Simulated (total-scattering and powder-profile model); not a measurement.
# When intensities mislead: texture in SrMgF₄

SrMgF₄, monoclinic, space group P2₁ (No. 4); a = 7.493 Å, b = 16.925 Å, c = 7.825 Å and β = 105.0°. The lines were simulated for Cu Kα₁ and Kα₂ radiation, once for crystallites that point in all directions alike and once for a sample with a preferred orientation. Lines that stand closer than their width are drawn as one, and each pattern is scaled to its own strongest.

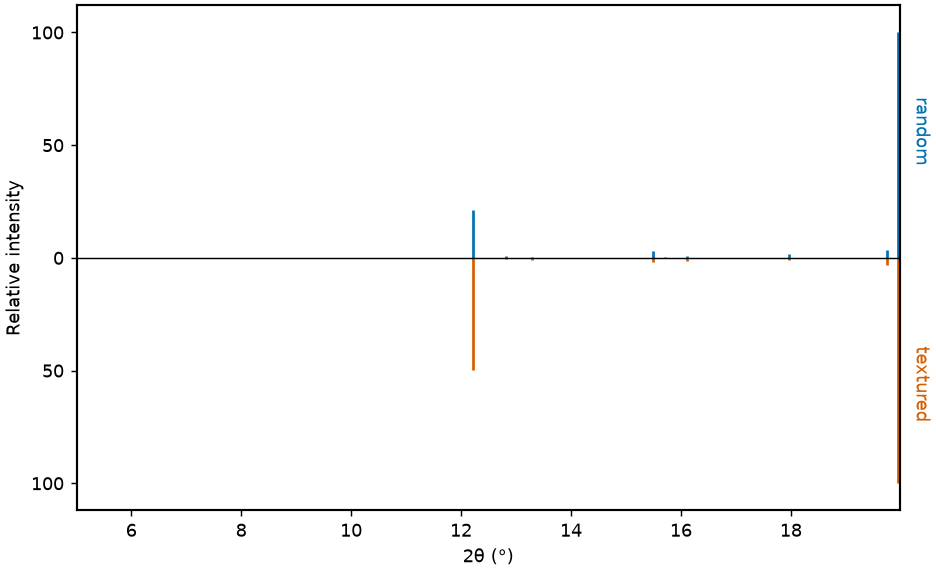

The clearest sign is the peak at 12.2°, (100): 21 % of the strongest in the random powder, 50 % in the textured one. The texture follows the March–Dollase function with parameter 0.5, under 1: crystallites lie mostly with (110) planes parallel to the sample's surface, as plates do, and reflections of planes near to them gain. All lines stay in place. Only the intensities mislead, for instance when they are used to find atomic positions or phase fractions.
